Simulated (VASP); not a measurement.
# Bands of V₂CuS₄ along high-symmetry lines by spin

V₂CuS₄ in the cubic space group Fd3̄m; a = 9.851 Å. Computed with PBEsol+U in VASP (4 × 4 × 4 k-points). The cell of 14 atoms carries a moment of 6.03 μB. Zero is the Fermi level, the same for both spins.

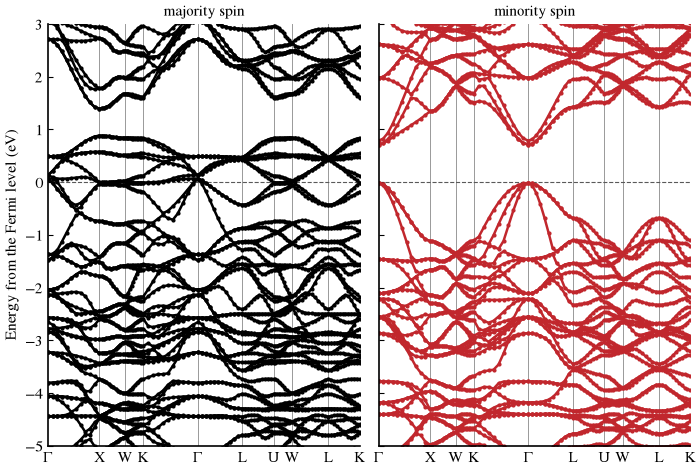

Four majority bands cross the Fermi level. The minority spin has a gap of 0.73 eV at the Fermi level on these lines, from −0.01 to 0.71 eV. So on these lines only one spin has states at the Fermi level, the mark of a half-metal. The bands are those of this one magnetic state; whether another order of the moments lies lower isn't tested here.

Cost of the run (VASP, SCF and bands, PBEsol+U, spin-polarised, V2CuS4, 14 atoms, k-mesh 4×4×4, cutoff 400 eV): 4.9 min of wall time on 8 MPI ranks of Intel Xeon 6975P-C (Granite Rapids), shared host.
